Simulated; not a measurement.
# Geometry relaxation of Al24BN23 (part 1 of 3)

- system: Al24BN23 (defect cell, 48 atoms in the cell)
- method: DFT PBE, scalar-relativistic, plane waves, PAW, spin-polarised

The structure derives from an entry of the Crystallography Open Database.

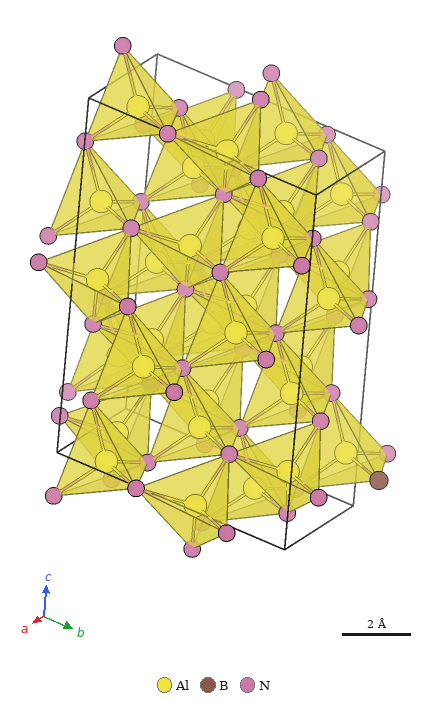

The structure as given in the input (polyhedral view of the cell of the calculation, seen slightly off an axis; polyhedra are completed across the faces of the cell). An atom can appear more than once, as a periodic image.

**Results in brief**

- outcome: converged
- electrons treated: 190
- free energy: −21946.7959 eV
- Fermi energy: 8.709 eV
- net moment of the cell: 2.00 μB
- integrated absolute moment: 2.09 μB
- final volume: 501.63 Å³
- largest force (length of the vector) at the end: 0.046 eV/Å
- hardware: 4 threads of AMD EPYC (Zen 5), 32 GiB of memory available, shared host
- wall time: 54 s (CPU time 3.5 min)
- peak memory: 2.3 GiB

**Input file**
```yaml
crystal:
  lattice:
    - [-4.6695, 2.695937, 4.981]
    - [4.6695, -2.695937, 4.981]
    - [4.6695, 8.087811, -4.981]
  atoms:
    - { symbol: Al, position: [0.1701105057, -0.0048423237, 0.1690746443], spin: 0.5 }
    - { symbol: Al, position: [0.6592267247, 0.5012626871, 0.1661608278] }
    - { symbol: Al, position: [0.5, 0.833334, 0.333333] }
    - { symbol: Al, position: [0.0, 0.333334, 0.333333] }
    - { symbol: Al, position: [0.833333, 0.666667, 0.5] }
    - { symbol: Al, position: [0.333333, 0.166667, 0.5] }
    - { symbol: Al, position: [0.166666, 0.5, 0.666667] }
    - { symbol: Al, position: [0.666666, 0.0, 0.666667] }
    - { symbol: Al, position: [0.5, 0.333334, 0.833333] }
    - { symbol: Al, position: [0.0, 0.833334, 0.833333] }
    - { symbol: Al, position: [0.833333, 0.166667, 0.0] }
    - { symbol: Al, position: [0.333333, 0.666667, 0.0] }
    - { symbol: Al, position: [0.253157723, 0.4130075028, 0.1656821667], spin: 0.5 }
    - { symbol: Al, position: [0.75, 0.916666, 0.166667] }
    - { symbol: Al, position: [0.5875018916, 0.2476424537, 0.334436853], spin: 0.5 }
    - { symbol: Al, position: [0.083334, 0.75, 0.333333] }
    - { symbol: Al, position: [0.916667, 0.083333, 0.5] }
    - { symbol: Al, position: [0.416667, 0.583333, 0.5] }
    - { symbol: Al, position: [0.25, 0.916666, 0.666667] }
    - { symbol: Al, position: [0.75, 0.416666, 0.666667] }
    - { symbol: Al, position: [0.583334, 0.75, 0.833333] }
    - { symbol: Al, position: [0.083334, 0.25, 0.833333] }
    - { symbol: Al, position: [0.916667, 0.583333, 0.0] }
    - { symbol: Al, position: [0.4260688546, 0.0895686709, 0.0088800649], spin: 0.5 }
    - { symbol: B, position: [0.3596123738, 0.1971795258, 0.1702800332], spin: 0.5 }
    - { symbol: "N", position: [0.856666, 0.69, 0.166667] }
    - { symbol: "N", position: [0.6886548668, 0.0185522569, 0.3291654257] }
    - { symbol: "N", position: [0.1900161476, 0.5257576694, 0.3378245837] }
    - { symbol: "N", position: [0.023333, 0.856667, 0.5] }
    - { symbol: "N", position: [0.523398568, 0.3513433852, 0.4987442974] }
    - { symbol: "N", position: [0.356666, 0.69, 0.666667] }
    - { symbol: "N", position: [0.856666, 0.19, 0.666667] }
    - { symbol: "N", position: [0.69, 0.523334, 0.833333] }
    - { symbol: "N", position: [0.183379335, 0.0163102477, 0.8283833863] }
    - { symbol: "N", position: [0.024046261, 0.3545796951, -0.0009107564] }
    - { symbol: "N", position: [0.5220499426, 0.8662948969, 0.0075926415] }
    - { symbol: "N", position: [0.4408827557, 0.610867967, 0.1676305811] }
    - { symbol: "N", position: [0.9429798231, 0.108766471, 0.1697530276] }
    - { symbol: "N", position: [0.7766488442, 0.4377656445, 0.3300378608] }
    - { symbol: "N", position: [0.2714873841, 0.9399034814, 0.3352104867] }
    - { symbol: "N", position: [0.106667, 0.273333, 0.5] }
    - { symbol: "N", position: [0.606667, 0.773333, 0.5] }
    - { symbol: "N", position: [0.44, 0.106666, 0.666667] }
    - { symbol: "N", position: [0.94, 0.606666, 0.666667] }
    - { symbol: "N", position: [0.773334, 0.94, 0.833333] }
    - { symbol: "N", position: [0.273334, 0.44, 0.833333] }
    - { symbol: "N", position: [0.0976866252, 0.7753754736, -0.0025614516] }
    - { symbol: "N", position: [0.608541341, 0.2797328316, -2.85538e-05] }
magnetization:
  spin_polarized: true
basis:
  ecutwfc: 420
  fft_grid_basis: typed
kpoints:
  mp_grid: { grid: [2, 2, 2] }
hamiltonian:
  xc: pbe
  pseudopotentials: { kind: paw }
scf:
  occupations: { method: gaussian, width: 0.05 }
output:
  forces: true
  stress: false
  eigenvalues: false
  bader: false
  write_density: false
  volumetric_format: npy
  populations: true
relax:
  adjacent_minimum: "off"
  max_steps: 30
  f_tol: 0.05
```

Launched with:
```bash
dft run input.yaml --threads 4 --pin off --max-ram 10240MiB --backend cpu --events-out ev --progress --plain --runs-dir out
```

**What the program printed**
```
settings of this run that can trade accuracy for cost: output.eigenvalues: false. Do not mix this run's numbers with those of runs without the same settings; the input reference describes each key
Engine: dft, x86_64-unknown-linux-gnu
Pseudopotentials: kind: paw
Pseudopotential: Al, paw, valence charge 3, recommended cutoff 420 eV (normal), Al.paw
Pseudopotential: B, paw, valence charge 3, recommended cutoff 420 eV (normal), B.paw
Pseudopotential: N, paw, valence charge 5, recommended cutoff 420 eV (normal), N.paw
Functional definition: PBE
  parameter kappa = 0.804
  parameter beta = 0.06672455060314922
  exchange = pbe_x(kappa = kappa, mu = beta*pi^2/3)
  correlation = pbe_c(beta = beta)
Crystal: 48 atoms, lattice volume = 501.634 Å³
Basis set: ecut = 420 eV, 9797 PW (Γ), exchange–correlation on 100×100×144 points (8 copies of the dense FFT grid, shifted against one another)
Bands: 145, of which v1, the nominal top of the filled ones, is band 95 counted from 1 (94 counted from 0)
Symmetry: 1 space group operations
Space group: P1 (ITA 1), of the structure as read, at distance tolerance 7.9e-5 Å
Magnetic group: BNS 1.1 (UNI 1), of the structure as read, at distance tolerance 7.9e-5 Å
k-points: 8
Non-local potential: Al, projectors of the file, l = 0: 2, l = 1: 2, l = 2: 1
Non-local potential: B, projectors of the file, l = 0: 2, l = 1: 2, l = 2: 1
Non-local potential: N, projectors of the file, l = 0: 2, l = 1: 2, l = 2: 1
PAW form: soft (Blöchl's): semilocal exchange-correlation on the pseudo side does not see the compensation charge
PAW one-centre angular grid: Al, 110 points (default); XC on 64 Gauss nodes
PAW one-centre angular grid: B, 110 points (default); XC on 64 Gauss nodes
PAW one-centre angular grid: N, 110 points (default); XC on 64 Gauss nodes
Initial density: superposition of atomic densities (chi_scale 0.1, normalization cell, long waves kept (reshape's long-wave potential 0.25 eV rms))
Starting moments: Σ|m| = 2.5 μB on 5 of 48 sites
Initial wavefunctions: pseudopotential atomic-orbital guess
Functional: x = pbe(κ = 0.804, μ = 0.2195149727645171), c = pbe(β = 0.06672455060314922)
SCF iter   1: F=—  HF=-21979.858485 eV  |F-HF|=—  |Δ(HF+E_count)|=         —  Δρ=6.94e-2 (↑6.94e-2 ↓6.59e-2)  dr2=1.19e2  dr2_m=1.08e-1  M=1.623 μB ∫|m|=1.639 μB  β_m=0.30  ethr=3.10e-3  ⟨swp⟩=6.2  Hψ=10416  notcnv=0  defer=202
preconditioner: auto → Kerker (q_TF=auto, 2.321 Å⁻¹)  [metal: Δε(μ)=0.012 eV  Ē_g=14.049 eV  σ=0.050 eV  W_gap=0.13  n_scr=102 (ndim 8)  ℏωp=22.9 eV  f_vac=0.000  D(μ)=11.69/eV (n_scr^D=78)]
spin=Collinear: Kerker preconditioning applied to the charge; magnetization (m = ρ↑ − ρ↓) channel mixes plain (no charge-response kernel on spin).
SCF iter   2: F=—  HF=-21956.869734 eV  |F-HF|=—  |Δ(HF+E_count)|=    2.30e1  Δρ=3.99e-2 (↑3.99e-2 ↓3.71e-2)  dr2=4.26e1  dr2_m=6.43e-2  M=1.744 μB ∫|m|=1.758 μB  β_m=0.30  ethr=3.10e-3  ⟨swp⟩=2.1  Hψ=4287  notcnv=0  defer=684
SCF iter   3: F=—  HF=-21945.803062 eV  |F-HF|=—  |Δ(HF+E_count)|=    1.11e1  Δρ=1.81e-2 (↑1.81e-2 ↓1.79e-2)  dr2=4.96e0  dr2_m=4.82e-2  M=2.000 μB ∫|m|=2.018 μB  β_m=0.30  ethr=3.10e-3  ⟨swp⟩=3.9  Hψ=4107  notcnv=0  defer=676
SCF iter   4: F=—  HF=-21945.202167 eV  |F-HF|=—  |Δ(HF+E_count)|=   6.01e-1  Δρ=6.03e-3 (↑4.83e-3 ↓6.03e-3)  dr2=4.85e-1  dr2_m=3.97e-2  M=2.000 μB ∫|m|=2.029 μB  β_m=0.30  ethr=2.61e-3  ⟨swp⟩=2.1  Hψ=2839  notcnv=0  defer=672
SCF iter   5: F=—  HF=-21945.247380 eV  |F-HF|=—  |Δ(HF+E_count)|=   4.52e-2  Δρ=4.05e-3 (↑2.80e-3 ↓4.05e-3)  dr2=2.26e-1  dr2_m=2.62e-2  M=2.000 μB ∫|m|=2.031 μB  β_m=0.30  ethr=2.55e-4  ⟨swp⟩=2.2  Hψ=2280  notcnv=0  defer=672
SCF iter   6: F=—  HF=-21945.259785 eV  |F-HF|=—  |Δ(HF+E_count)|=   1.24e-2  Δρ=2.31e-3 (↑2.18e-3 ↓2.31e-3)  dr2=6.83e-2  dr2_m=1.72e-2  M=2.000 μB ∫|m|=2.033 μB  β_m=0.30  ethr=1.19e-4  ⟨swp⟩=2.4  Hψ=2945  notcnv=0  defer=672
SCF iter   7: F=—  HF=-21945.271072 eV  |F-HF|=—  |Δ(HF+E_count)|=   1.13e-2  Δρ=1.78e-3 (↑1.73e-3 ↓1.78e-3)  dr2=4.06e-2  dr2_m=1.22e-2  M=2.000 μB ∫|m|=2.039 μB  β_m=0.30  ethr=3.60e-5  ⟨swp⟩=1.4  Hψ=2211  notcnv=0  defer=672
SCF iter   8: F=—  HF=-21945.275189 eV  |F-HF|=—  |Δ(HF+E_count)|=   4.12e-3  Δρ=1.45e-3 (↑1.45e-3 ↓1.44e-3)  dr2=1.26e-2  dr2_m=8.58e-3  M=2.000 μB ∫|m|=2.044 μB  β_m=0.30  ethr=2.14e-5  ⟨swp⟩=2.0  Hψ=2934  notcnv=0  defer=672
SCF iter   9: F=—  HF=-21945.280564 eV  |F-HF|=—  |Δ(HF+E_count)|=   5.37e-3  Δρ=1.28e-3 (↑1.04e-3 ↓1.28e-3)  dr2=5.04e-3  dr2_m=5.76e-3  M=2.000 μB ∫|m|=2.050 μB  β_m=0.30  ethr=6.62e-6  ⟨swp⟩=2.2  Hψ=3548  notcnv=0  defer=667
Mixer restart at iter 9: flushing history
spin-set hold released at iteration 9 (site moments contracting): the magnetisation degrees of freedom join the quasi-Newton model from the next iteration; the mixer history was flushed
SCF iter  10: F=—  HF=-21945.286142 eV  |F-HF|=—  |Δ(HF+E_count)|=   5.58e-3  Δρ=1.18e-3 (↑7.90e-4 ↓1.18e-3)  dr2=5.21e-3  dr2_m=4.08e-3  M=2.000 μB ∫|m|=2.055 μB  β_m=0.61  ethr=2.65e-6  ⟨swp⟩=2.1  Hψ=3225  notcnv=0  defer=662
preconditioner: auto → Resta (q_TF=auto, 2.321 Å⁻¹)  ε∞=4.0  [insulator: Δε(μ)=0.097 eV  Ē_g=13.101 eV  σ=0.050 eV  W_gap=0.82  n_scr=102 (ndim 8)  ℏωp=22.9 eV  f_vac=0.000  D(μ)=2.09/eV (n_scr^D=2)  ε∞_Penn≈4.0]
spin=Collinear: Resta preconditioning applied to the charge; magnetization (m = ρ↑ − ρ↓) channel mixes plain (no charge-response kernel on spin).
SCF iter  11: F=—  HF=-21945.296400 eV  |F-HF|=—  |Δ(HF+E_count)|=   1.03e-2  Δρ=5.25e-4 (↑2.41e-4 ↓5.25e-4)  dr2=1.45e-3  dr2_m=5.18e-4  M=2.000 μB ∫|m|=2.072 μB  β_m=0.82  ethr=2.65e-6  ⟨swp⟩=2.6  Hψ=3565  notcnv=0  defer=662
SCF iter  12: F=—  HF=-21945.297736 eV  |F-HF|=—  |Δ(HF+E_count)|=   1.34e-3  Δρ=2.21e-4 (↑1.31e-4 ↓2.21e-4)  dr2=5.97e-4  dr2_m=3.82e-5  M=2.000 μB ∫|m|=2.079 μB  β_m=0.75  ethr=7.64e-7  ⟨swp⟩=2.4  Hψ=3270  notcnv=0  defer=662
SCF iter  13: F=—  HF=-21945.297676 eV  |F-HF|=—  |Δ(HF+E_count)|=   5.94e-5  Δρ=9.82e-5 (↑3.33e-5 ↓9.82e-5)  dr2=5.19e-5  dr2_m=1.40e-5  M=2.000 μB ∫|m|=2.080 μB  β_m=0.87  ethr=3.29e-8  ⟨swp⟩=2.0  Hψ=6957  notcnv=0
SCF iter  14: F=—  HF=-21945.297715 eV  |F-HF|=—  |Δ(HF+E_count)|=   3.89e-5  Δρ=5.11e-5 (↑1.39e-5 ↓5.11e-5)  dr2=1.43e-5  dr2_m=3.49e-6  M=2.000 μB ∫|m|=2.080 μB  β_m=0.94  ethr=2.73e-8  ⟨swp⟩=3.6  Hψ=5899  notcnv=0
SCF iter  15: F=-21945.297722 eV  HF=-21945.297728 eV  |F-HF|=6.18e-6  |Δ(HF+E_count)|=   1.24e-5  Δρ=2.78e-5 (↑2.00e-5 ↓2.78e-5)  dr2=9.44e-6  dr2_m=5.24e-7  M=2.000 μB ∫|m|=2.080 μB  ethr=7.53e-9  ⟨swp⟩=3.0  Hψ=5169  notcnv=0
SCF 1 converged in 15 iterations: F = -21945.297722 eV  dr2 = 9.44e-6
  greatest PAW one-centre occupation: 0.792 electrons in one spin orbital (limit 2), on the N atom at site 38 (counted from 0), in its partial waves of l = 0
relax step   1: F+E_penalty+E_count = -21945.29772160 eV  Δ(F+E_penalty+E_count) = +0.000e0 eV  max|allowed force component| = 3.646e0 eV/Å  Δτ_max = 0.0000 Å  (15 SCF iters, dr2 threshold 6.25e-5 eV, accepted)
Initial density: handed on by an earlier stage of this run
Starting moments: Σ|m| = 2.5 μB on 5 of 48 sites; this step starts from the density that it was given
Initial wavefunctions: those handed on with the density
iter 1 solved again at ethr=1.80e-4 eV; its pass at ethr=3.10e-3 eV (dr2=3.41e-1 eV) is discarded
SCF iter   1: F=—  HF=-21946.466614 eV  |F-HF|=—  |Δ(HF+E_count)|=         —  Δρ=3.46e-3 (↑3.46e-3 ↓3.45e-3)  dr2=3.42e-1  dr2_m=3.80e-3  M=2.000 μB ∫|m|=2.084 μB  β_m=0.30  ethr=1.80e-4  ⟨swp⟩=1.0  Hψ=8779  notcnv=0  defer=673
preconditioner: auto → Resta (q_TF=auto, 2.321 Å⁻¹)  ε∞=4.1  [insulator: Δε(μ)=0.322 eV  Ē_g=13.080 eV  σ=0.050 eV  W_gap=1.00  n_scr=102 (ndim 8)  ℏωp=22.9 eV  f_vac=0.000  D(μ)=0.00/eV (n_scr^D=0)  ε∞_Penn≈4.1]
spin=Collinear: Resta preconditioning applied to the charge; magnetization (m = ρ↑ − ρ↓) channel mixes plain (no charge-response kernel on spin).
SCF iter   2: F=—  HF=-21946.410478 eV  |F-HF|=—  |Δ(HF+E_count)|=   5.61e-2  Δρ=2.23e-3 (↑2.23e-3 ↓2.22e-3)  dr2=1.30e-1  dr2_m=1.66e-3  M=2.000 μB ∫|m|=2.083 μB  β_m=0.54  ethr=1.80e-4  ⟨swp⟩=2.0  Hψ=1943  notcnv=0  defer=673
SCF iter   3: F=—  HF=-21946.379705 eV  |F-HF|=—  |Δ(HF+E_count)|=   3.08e-2  Δρ=5.29e-4 (↑4.52e-4 ↓5.29e-4)  dr2=3.99e-3  dr2_m=1.47e-4  M=2.000 μB ∫|m|=2.081 μB  β_m=0.62  ethr=6.85e-5  ⟨swp⟩=2.1  Hψ=3084  notcnv=0  defer=670
SCF iter   4: F=—  HF=-21946.379949 eV  |F-HF|=—  |Δ(HF+E_count)|=   2.44e-4  Δρ=2.22e-4 (↑1.64e-4 ↓2.22e-4)  dr2=5.11e-4  dr2_m=4.12e-5  M=2.000 μB ∫|m|=2.081 μB  β_m=0.70  ethr=2.10e-6  ⟨swp⟩=2.0  Hψ=3639  notcnv=0  defer=675
SCF iter   5: F=—  HF=-21946.380058 eV  |F-HF|=—  |Δ(HF+E_count)|=   1.09e-4  Δρ=1.01e-4 (↑4.43e-5 ↓1.01e-4)  dr2=7.00e-5  dr2_m=1.26e-5  M=2.000 μB ∫|m|=2.080 μB  β_m=0.79  ethr=2.69e-7  ⟨swp⟩=2.0  Hψ=2797  notcnv=0  defer=675
iter 6 did not close the SCF: its close was put off for a magnetic moment that had not settled (scf_convergence_deferred on its scf_iter line)
SCF iter   6: F=-21946.380085 eV  HF=-21946.380089 eV  |F-HF|=3.77e-6  |Δ(HF+E_count)|=   3.02e-5  Δρ=5.48e-5 (↑2.77e-5 ↓5.48e-5)  dr2=2.09e-5  dr2_m=3.87e-6  M=2.000 μB ∫|m|=2.080 μB  β_m=0.86  ethr=3.69e-8  ⟨swp⟩=3.0  Hψ=5244  notcnv=0
SCF iter   7: F=-21946.380098 eV  HF=-21946.380098 eV  |F-HF|=5.36e-7  |Δ(HF+E_count)|=   9.68e-6  Δρ=2.41e-5 (↑9.50e-6 ↓2.41e-5)  dr2=3.81e-6  dr2_m=7.67e-7  M=2.000 μB ∫|m|=2.080 μB  ethr=1.10e-8  ⟨swp⟩=1.0  Hψ=5534  notcnv=0
SCF 2 converged in 7 iterations: F = -21946.380098 eV  dr2 = 3.81e-6
[... from here on the iterations of each SCF are left out, up to the last one ...]
relax step   2: F+E_penalty+E_count = -21946.38009776 eV  Δ(F+E_penalty+E_count) = -1.082e0 eV  max|allowed force component| = 1.720e0 eV/Å  Δτ_max = 0.1157 Å  (7 SCF iters, dr2 threshold 1.00e-4 eV, accepted)
preconditioner: auto → Resta (q_TF=auto, 2.321 Å⁻¹)  ε∞=4.0  [insulator: Δε(μ)=0.669 eV  Ē_g=13.086 eV  σ=0.050 eV  W_gap=1.00  n_scr=102 (ndim 8)  ℏωp=22.9 eV  f_vac=0.000  D(μ)=0.00/eV (n_scr^D=0)  ε∞_Penn≈4.0]
spin=Collinear: Resta preconditioning applied to the charge; magnetization (m = ρ↑ − ρ↓) channel mixes plain (no charge-response kernel on spin).
SCF 3 converged in 7 iterations: F = -21946.614303 eV  dr2 = 5.46e-6
relax step   3: F+E_penalty+E_count = -21946.61430299 eV  Δ(F+E_penalty+E_count) = -2.342e-1 eV  max|allowed force component| = 1.124e0 eV/Å  Δτ_max = 0.2000 Å  (7 SCF iters, dr2 threshold 1.00e-4 eV, accepted)
preconditioner: auto → Resta (q_TF=auto, 2.321 Å⁻¹)  ε∞=4.1  [insulator: Δε(μ)=0.226 eV  Ē_g=13.079 eV  σ=0.050 eV  W_gap=1.00  n_scr=102 (ndim 8)  ℏωp=22.9 eV  f_vac=0.000  D(μ)=0.02/eV (n_scr^D=0)  ε∞_Penn≈4.1]
spin=Collinear: Resta preconditioning applied to the charge; magnetization (m = ρ↑ − ρ↓) channel mixes plain (no charge-response kernel on spin).
SCF 4 converged in 8 iterations: F = -21946.741458 eV  dr2 = 3.95e-6
relax step   4: F+E_penalty+E_count = -21946.74145756 eV  Δ(F+E_penalty+E_count) = -1.272e-1 eV  max|allowed force component| = 5.465e-1 eV/Å  Δτ_max = 0.2000 Å  (8 SCF iters, dr2 threshold 1.00e-4 eV, accepted)
preconditioner: auto → Resta (q_TF=auto, 2.321 Å⁻¹)  ε∞=4.1  [insulator: Δε(μ)=0.453 eV  Ē_g=13.081 eV  σ=0.050 eV  W_gap=1.00  n_scr=102 (ndim 8)  ℏωp=22.9 eV  f_vac=0.000  D(μ)=0.00/eV (n_scr^D=0)  ε∞_Penn≈4.1]
spin=Collinear: Resta preconditioning applied to the charge; magnetization (m = ρ↑ − ρ↓) channel mixes plain (no charge-response kernel on spin).
SCF 5 converged in 6 iterations: F = -21946.787243 eV  dr2 = 5.78e-6
relax step   5: F+E_penalty+E_count = -21946.78724284 eV  Δ(F+E_penalty+E_count) = -4.579e-2 eV  max|allowed force component| = 9.825e-2 eV/Å  Δτ_max = 0.0427 Å  (6 SCF iters, dr2 threshold 7.06e-5 eV, accepted)
preconditioner: auto → Resta (q_TF=auto, 2.321 Å⁻¹)  ε∞=4.1  [insulator: Δε(μ)=0.492 eV  Ē_g=13.082 eV  σ=0.050 eV  W_gap=1.00  n_scr=102 (ndim 8)  ℏωp=22.9 eV  f_vac=0.000  D(μ)=0.00/eV (n_scr^D=0)  ε∞_Penn≈4.1]
spin=Collinear: Resta preconditioning applied to the charge; magnetization (m = ρ↑ − ρ↓) channel mixes plain (no charge-response kernel on spin).
SCF 6 converged in 8 iterations: F = -21946.791595 eV  dr2 = 3.69e-9
```
